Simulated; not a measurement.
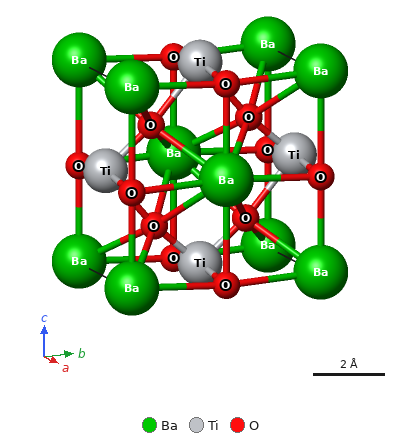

Fig. 1: The structure as given in the input (ball-and-stick view of the cell 2 times as large as that of the calculation, set on its symmetry axes, seen slightly off an axis).

## BaTiO3: geometry relaxation (part 1 of 2)

BaTiO3 (Amm2, 5 atoms in the cell), computed with DFT, PBE, plane waves, PAW, no spin polarisation.

The structure derives from an entry of the Crystallography Open Database.

## Input
```yaml
crystal:
  lattice:
    - [3.9693101004, 0.0, 0.0]
    - [0.0, 2.8928140626, 2.9194258615]
    - [0.0, -2.8928140626, 2.9194258615]
  atoms:
    - { symbol: Ba, position: [0.0, 0.0120010052, 0.0120010052] }
    - { symbol: Ti, position: [0.5, 0.5285242954, 0.5285242954] }
    - { symbol: O, position: [0.0, 0.4871289203, 0.4871289203] }
    - { symbol: O, position: [0.5, 0.4930110937, 0.9762146854] }
    - { symbol: O, position: [0.5, 0.9762146854, 0.4930110937] }
basis:
  ecutwfc: 420
kpoints:
  mp_grid: { grid: [4, 4, 4] }
hamiltonian:
  xc: pbe
scf:
  occupations: { method: fixed }
output:
  forces: true
  stress: true
  eigenvalues: true
  write_density: true
  write_potential: true
  elf: true
  volumetric_format: npy
relax:
  adjacent_minimum: "off"
  f_tol: 0.001
  max_steps: 60
  cell: { stress_tol: 0.01 }
```

Run on 1 thread of Intel Xeon @ 2.70GHz, 189 GiB of memory available, shared host.

Command:
```bash
dft run input.yaml --threads 1 --pin off --max-ram 2560MiB --backend cpu --events-out ev --progress --plain --runs-dir out
```

## What the program printed
```
Engine: dft, x86_64-unknown-linux-gnu
Pseudopotentials: kind: paw
Pseudopotential: Ba, paw, valence charge 10, recommended cutoff 420 eV (normal), Ba.paw
Pseudopotential: Ti, paw, valence charge 12, recommended cutoff 420 eV (normal), Ti.paw
Pseudopotential: O, paw, valence charge 6, recommended cutoff 420 eV (normal), O.paw
Functional definition: PBE
  parameter kappa = 0.804
  parameter beta = 0.06672455060314922
  exchange = pbe_x(kappa = kappa, mu = beta*pi^2/3)
  correlation = pbe_c(beta = beta)
Crystal: 5 atoms, lattice volume = 67.044 Å³
Basis set: ecut = 420 eV, 1333 PW (Γ), exchange–correlation on 54×60×60 points (8 copies of the dense FFT grid, shifted against one another)
Bands: 25, of which v1, the nominal top of the filled ones, is band 20 counted from 1 (19 counted from 0)
Symmetry: 4 space group operations
Space group: Amm2 (ITA 38), of the structure as read, at distance tolerance 4.1e-5 Å
k-points: 21 of 64 (time reversal used)
Non-local potential: Ba, projectors of the file, l = 0: 3, l = 1: 2, l = 2: 2, l = 3: 2
Non-local potential: Ti, projectors of the file, l = 0: 3, l = 1: 2, l = 2: 3, l = 3: 1
Non-local potential: O, projectors of the file, l = 0: 2, l = 1: 2, l = 2: 1
PAW form: soft (Blöchl's): semilocal exchange-correlation on the pseudo side does not see the compensation charge
PAW one-centre angular grid: Ba, 194 points (default); XC on 64 Gauss nodes
PAW one-centre angular grid: Ti, 590 points (default); XC on 64 Gauss nodes
PAW one-centre angular grid: O, 110 points (default); XC on 64 Gauss nodes
Initial density: superposition of atomic densities (neutral atoms: chi_scale 0, normalization atom), corrected by the library's trained network
Initial wavefunctions: pseudopotential atomic-orbital guess
Functional: x = pbe(κ = 0.804, μ = 0.2195149727645171), c = pbe(β = 0.06672455060314922)
SCF iter   1: F=—  HF=-10159.629112 eV  |F-HF|=—  |Δ(HF+E_count)|=         —  Δρ=1.44e-3  dr2=8.01e-4  ethr=1.77e-3  ⟨swp⟩=4.4  Hψ=2227  notcnv=0  defer=42
preconditioner: auto → Resta (q_TF=auto, 2.503 Å⁻¹)  ε∞=5.5  [insulator: Δε(μ)=2.393 eV  Ē_g=12.043 eV  n_scr=18 (ndim 8)  ℏωp=25.7 eV  f_vac=0.000  ε∞_Penn≈5.5]
SCF iter   2: F=—  HF=-10159.629568 eV  |F-HF|=—  |Δ(HF+E_count)|=   4.56e-4  Δρ=8.31e-4  dr2=2.77e-4  ethr=2.00e-6  ⟨swp⟩=2.0  Hψ=1155  notcnv=0  defer=63
SCF iter   3: F=—  HF=-10159.629668 eV  |F-HF|=—  |Δ(HF+E_count)|=   1.00e-4  Δρ=4.47e-4  dr2=5.97e-5  ethr=6.92e-7  ⟨swp⟩=2.0  Hψ=735  notcnv=0  defer=63
SCF iter   4: F=—  HF=-10159.629693 eV  |F-HF|=—  |Δ(HF+E_count)|=   2.47e-5  Δρ=1.95e-4  dr2=1.73e-5  ethr=1.49e-7  ⟨swp⟩=2.6  Hψ=905  notcnv=0  defer=24
SCF iter   5: F=—  HF=-10159.629703 eV  |F-HF|=—  |Δ(HF+E_count)|=   1.03e-5  Δρ=4.35e-5  dr2=1.44e-6  ethr=4.33e-8  ⟨swp⟩=2.1  Hψ=735  notcnv=0  defer=40
SCF iter   6: F=—  HF=-10159.629703 eV  |F-HF|=—  |Δ(HF+E_count)|=   4.24e-7  Δρ=1.68e-5  dr2=1.99e-7  ethr=3.60e-9  ⟨swp⟩=2.5  Hψ=947  notcnv=0  defer=42
SCF iter   7: F=-10159.629703 eV  HF=-10159.629703 eV  |F-HF|=2.56e-9  |Δ(HF+E_count)|=   9.61e-8  Δρ=4.92e-6  dr2=1.89e-8  ethr=2.50e-10  ⟨swp⟩=13.9  Hψ=4482  notcnv=0
SCF 1 converged in 7 iterations: F = -10159.629703 eV  dr2 = 1.89e-8
  greatest PAW one-centre occupation: 0.999 electrons in one spin orbital (limit 2), on the Ti atom at site 1 (counted from 0), in its partial waves of l = 0
relax step   1: F+E_penalty+E_count = -10159.62970334 eV  Δ(F+E_penalty+E_count) = +0.000e0 eV  max|allowed force component| = 4.884e-3 eV/Å  Δτ_max = 0.0000 Å  P = -0.022 GPa  Ω = 67.044 Å³  (7 SCF iters, dr2 threshold 1.00e-7 eV, accepted)
Crystal: 5 atoms, lattice volume = 67.038 Å³
Initial density: handed on by an earlier stage of this run
Initial wavefunctions: those handed on with the density
iter 1 solved again at ethr=7.47e-8 eV; its pass at ethr=3.10e-3 eV (dr2=2.99e-5 eV) is discarded
SCF iter   1: F=—  HF=-10159.629786 eV  |F-HF|=—  |Δ(HF+E_count)|=         —  Δρ=1.59e-4  dr2=3.25e-5  ethr=7.47e-8  ⟨swp⟩=2.0  Hψ=2000  notcnv=0  defer=24
preconditioner: auto → Resta (q_TF=auto, 2.503 Å⁻¹)  ε∞=5.5  [insulator: Δε(μ)=2.411 eV  Ē_g=12.055 eV  n_scr=18 (ndim 8)  ℏωp=25.7 eV  f_vac=0.000  ε∞_Penn≈5.5]
SCF iter   2: F=—  HF=-10159.629721 eV  |F-HF|=—  |Δ(HF+E_count)|=   6.57e-5  Δρ=9.19e-5  dr2=1.10e-5  ethr=7.47e-8  ⟨swp⟩=2.7  Hψ=913  notcnv=0  defer=21
SCF iter   3: F=—  HF=-10159.629716 eV  |F-HF|=—  |Δ(HF+E_count)|=   4.37e-6  Δρ=1.14e-4  dr2=9.13e-6  ethr=2.74e-8  ⟨swp⟩=2.0  Hψ=782  notcnv=0  defer=21
SCF iter   4: F=—  HF=-10159.629713 eV  |F-HF|=—  |Δ(HF+E_count)|=   2.84e-6  Δρ=1.78e-5  dr2=1.82e-7  ethr=2.28e-8  ⟨swp⟩=2.1  Hψ=704  notcnv=0  defer=21
SCF iter   5: F=—  HF=-10159.629713 eV  |F-HF|=—  |Δ(HF+E_count)|=   3.62e-7  Δρ=1.10e-5  dr2=6.37e-8  ethr=4.56e-10  ⟨swp⟩=2.0  Hψ=815  notcnv=0  defer=21
SCF iter   6: F=—  HF=-10159.629713 eV  |F-HF|=—  |Δ(HF+E_count)|=   9.03e-9  Δρ=2.67e-6  dr2=2.99e-9  ethr=1.59e-10  ⟨swp⟩=2.0  Hψ=766  notcnv=0  defer=21
SCF iter   7: F=-10159.629713 eV  HF=-10159.629713 eV  |F-HF|=2.96e-10  |Δ(HF+E_count)|=   3.60e-9  Δρ=7.12e-7  dr2=1.71e-10  ethr=3.98e-12  ⟨swp⟩=10.2  Hψ=3630  notcnv=0
SCF 2 converged in 7 iterations: F = -10159.629713 eV  dr2 = 1.71e-10
relax step   2: F+E_penalty+E_count = -10159.62971294 eV  Δ(F+E_penalty+E_count) = -9.598e-6 eV  max|allowed force component| = 1.191e-2 eV/Å  Δτ_max = 0.0026 Å  P = +0.004 GPa  Ω = 67.038 Å³  energy of the carried Pulay correction = +2.046e-5 eV  (7 SCF iters, dr2 threshold 1.59e-9 eV, rejected (line search))
Crystal: 5 atoms, lattice volume = 67.037 Å³
iter 1 solved again at ethr=3.63e-8 eV; its pass at ethr=3.10e-3 eV (dr2=1.45e-5 eV) is discarded
SCF iter   1: F=—  HF=-10159.629802 eV  |F-HF|=—  |Δ(HF+E_count)|=         —  Δρ=1.12e-4  dr2=1.59e-5  ethr=3.63e-8  ⟨swp⟩=2.0  Hψ=1997  notcnv=0  defer=23
preconditioner: auto → Resta (q_TF=auto, 2.503 Å⁻¹)  ε∞=5.5  [insulator: Δε(μ)=2.410 eV  Ē_g=12.054 eV  n_scr=18 (ndim 8)  ℏωp=25.7 eV  f_vac=0.000  ε∞_Penn≈5.5]
SCF iter   2: F=—  HF=-10159.629741 eV  |F-HF|=—  |Δ(HF+E_count)|=   6.15e-5  Δρ=6.22e-5  dr2=5.10e-6  ethr=3.63e-8  ⟨swp⟩=2.3  Hψ=861  notcnv=0  defer=21
SCF iter   3: F=—  HF=-10159.629738 eV  |F-HF|=—  |Δ(HF+E_count)|=   3.06e-6  Δρ=5.37e-5  dr2=1.87e-6  ethr=1.27e-8  ⟨swp⟩=2.0  Hψ=757  notcnv=0  defer=21
SCF iter   4: F=—  HF=-10159.629731 eV  |F-HF|=—  |Δ(HF+E_count)|=   6.86e-6  Δρ=1.29e-5  dr2=1.07e-7  ethr=4.67e-9  ⟨swp⟩=2.0  Hψ=748  notcnv=0  defer=21
SCF iter   5: F=—  HF=-10159.629731 eV  |F-HF|=—  |Δ(HF+E_count)|=   5.47e-9  Δρ=7.05e-6  dr2=2.88e-8  ethr=2.67e-10  ⟨swp⟩=2.2  Hψ=812  notcnv=0  defer=21
SCF iter   6: F=—  HF=-10159.629731 eV  |F-HF|=—  |Δ(HF+E_count)|=  8.93e-10  Δρ=2.24e-6  dr2=2.24e-9  ethr=7.19e-11  ⟨swp⟩=2.0  Hψ=795  notcnv=0  defer=21
SCF iter   7: F=—  HF=-10159.629731 eV  |F-HF|=—  |Δ(HF+E_count)|=  9.95e-10  Δρ=6.40e-7  dr2=1.33e-10  ethr=5.60e-12  ⟨swp⟩=2.0  Hψ=785  notcnv=0  defer=21
SCF iter   8: F=—  HF=-10159.629731 eV  |F-HF|=—  |Δ(HF+E_count)|=  2.82e-10  Δρ=1.21e-7  dr2=6.42e-12  ethr=1.00e-12  ⟨swp⟩=2.1  Hψ=720  notcnv=0  defer=21
SCF iter   9: F=-10159.629731 eV  HF=-10159.629731 eV  |F-HF|=1.82e-12  |Δ(HF+E_count)|=  7.28e-12  Δρ=2.87e-8  dr2=4.64e-13  ethr=1.00e-12  ⟨swp⟩=8.6  Hψ=3073  notcnv=0
SCF 3 converged in 9 iterations: F = -10159.629731 eV  dr2 = 4.64e-13
relax step   3: F+E_penalty+E_count = -10159.62973083 eV  Δ(F+E_penalty+E_count) = -2.748e-5 eV  max|allowed force component| = 2.626e-3 eV/Å  Δτ_max = 0.0008 Å  P = -0.002 GPa  Ω = 67.037 Å³  energy of the carried Pulay correction = +2.444e-5 eV  (9 SCF iters, accepted)
iter 1 solved again at ethr=9.74e-11 eV; its pass at ethr=3.10e-3 eV (dr2=3.90e-8 eV) is discarded
SCF iter   1: F=—  HF=-10159.629789 eV  |F-HF|=—  |Δ(HF+E_count)|=         —  Δρ=1.41e-5  dr2=4.75e-8  ethr=9.74e-11  ⟨swp⟩=2.2  Hψ=2314  notcnv=0
preconditioner: auto → Resta (q_TF=auto, 2.503 Å⁻¹)  ε∞=5.5  [insulator: Δε(μ)=2.411 eV  Ē_g=12.054 eV  n_scr=18 (ndim 8)  ℏωp=25.7 eV  f_vac=0.000  ε∞_Penn≈5.5]
SCF iter   2: F=—  HF=-10159.629730 eV  |F-HF|=—  |Δ(HF+E_count)|=   5.96e-5  Δρ=8.11e-6  dr2=3.08e-8  ethr=9.74e-11  ⟨swp⟩=3.0  Hψ=1215  notcnv=0
SCF iter   3: F=—  HF=-10159.629730 eV  |F-HF|=—  |Δ(HF+E_count)|=   1.95e-9  Δρ=4.33e-6  dr2=5.24e-9  ethr=7.69e-11  ⟨swp⟩=2.0  Hψ=636  notcnv=0
SCF iter   4: F=—  HF=-10159.629730 eV  |F-HF|=—  |Δ(HF+E_count)|=   1.41e-9  Δρ=2.23e-6  dr2=1.83e-9  ethr=1.31e-11  ⟨swp⟩=2.2  Hψ=840  notcnv=0
SCF iter   5: F=—  HF=-10159.629730 eV  |F-HF|=—  |Δ(HF+E_count)|=  5.28e-10  Δρ=9.68e-7  dr2=6.24e-10  ethr=4.57e-12  ⟨swp⟩=2.8  Hψ=969  notcnv=0
SCF iter   6: F=-10159.629730 eV  HF=-10159.629730 eV  |F-HF|=1.82e-12  |Δ(HF+E_count)|=  9.64e-11  Δρ=1.89e-7  dr2=1.95e-11  ethr=1.08e-12  ⟨swp⟩=8.0  Hψ=3313  notcnv=0
SCF 4 converged in 6 iterations: F = -10159.629730 eV  dr2 = 1.95e-11
relax step   4: F+E_penalty+E_count = -10159.62972973 eV  Δ(F+E_penalty+E_count) = +1.101e-6 eV  max|allowed force component| = 2.224e-3 eV/Å  Δτ_max = 0.0000 Å  P = -0.000 GPa  Ω = 67.037 Å³  energy of the carried Pulay correction = +2.320e-5 eV  (6 SCF iters, dr2 threshold 4.31e-10 eV, accepted)
Crystal: 5 atoms, lattice volume = 67.043 Å³
iter 1 solved again at ethr=1.89e-9 eV; its pass at ethr=3.10e-3 eV (dr2=7.55e-7 eV) is discarded
SCF iter   1: F=—  HF=-10159.629773 eV  |F-HF|=—  |Δ(HF+E_count)|=         —  Δρ=3.67e-5  dr2=8.13e-7  ethr=1.89e-9  ⟨swp⟩=2.5  Hψ=2223  notcnv=0  defer=9
preconditioner: auto → Resta (q_TF=auto, 2.503 Å⁻¹)  ε∞=5.5  [insulator: Δε(μ)=2.412 eV  Ē_g=12.055 eV  n_scr=18 (ndim 8)  ℏωp=25.7 eV  f_vac=0.000  ε∞_Penn≈5.5]
SCF iter   2: F=—  HF=-10159.629713 eV  |F-HF|=—  |Δ(HF+E_count)|=   5.97e-5  Δρ=1.94e-5  dr2=1.81e-7  ethr=1.89e-9  ⟨swp⟩=2.2  Hψ=936  notcnv=0  defer=9
SCF iter   3: F=—  HF=-10159.629713 eV  |F-HF|=—  |Δ(HF+E_count)|=   2.61e-8  Δρ=9.33e-6  dr2=4.95e-8  ethr=4.51e-10  ⟨swp⟩=2.0  Hψ=744  notcnv=0  defer=9
SCF iter   4: F=—  HF=-10159.629713 eV  |F-HF|=—  |Δ(HF+E_count)|=   4.03e-9  Δρ=4.45e-6  dr2=1.07e-8  ethr=1.24e-10  ⟨swp⟩=2.2  Hψ=697  notcnv=0  defer=9
SCF iter   5: F=—  HF=-10159.629713 eV  |F-HF|=—  |Δ(HF+E_count)|=   1.62e-9  Δρ=2.03e-6  dr2=1.63e-9  ethr=2.68e-11  ⟨swp⟩=2.0  Hψ=797  notcnv=0  defer=9
SCF iter   6: F=—  HF=-10159.629713 eV  |F-HF|=—  |Δ(HF+E_count)|=  9.82e-11  Δρ=1.07e-6  dr2=3.43e-10  ethr=4.09e-12  ⟨swp⟩=2.0  Hψ=705  notcnv=0  defer=9
SCF iter   7: F=-10159.629713 eV  HF=-10159.629713 eV  |F-HF|=3.46e-11  |Δ(HF+E_count)|=  1.75e-10  Δρ=3.59e-7  dr2=6.15e-11  ethr=1.00e-12  ⟨swp⟩=8.8  Hψ=3375  notcnv=0
SCF 5 converged in 7 iterations: F = -10159.629713 eV  dr2 = 6.15e-11
relax step   5: F+E_penalty+E_count = -10159.62971333 eV  Δ(F+E_penalty+E_count) = +1.640e-5 eV  max|allowed force component| = 2.776e-4 eV/Å  Δτ_max = 0.0002 Å  P = +0.001 GPa  Ω = 67.043 Å³  energy of the carried Pulay correction = +6.411e-6 eV  (7 SCF iters, dr2 threshold 3.09e-10 eV, accepted)
Initial wavefunctions: pseudopotential atomic-orbital guess (no wavefunctions were taken with the density)
iter 1 solved again at ethr=1.45e-8 eV; its pass at ethr=3.10e-3 eV (dr2=5.81e-6 eV) is discarded
```
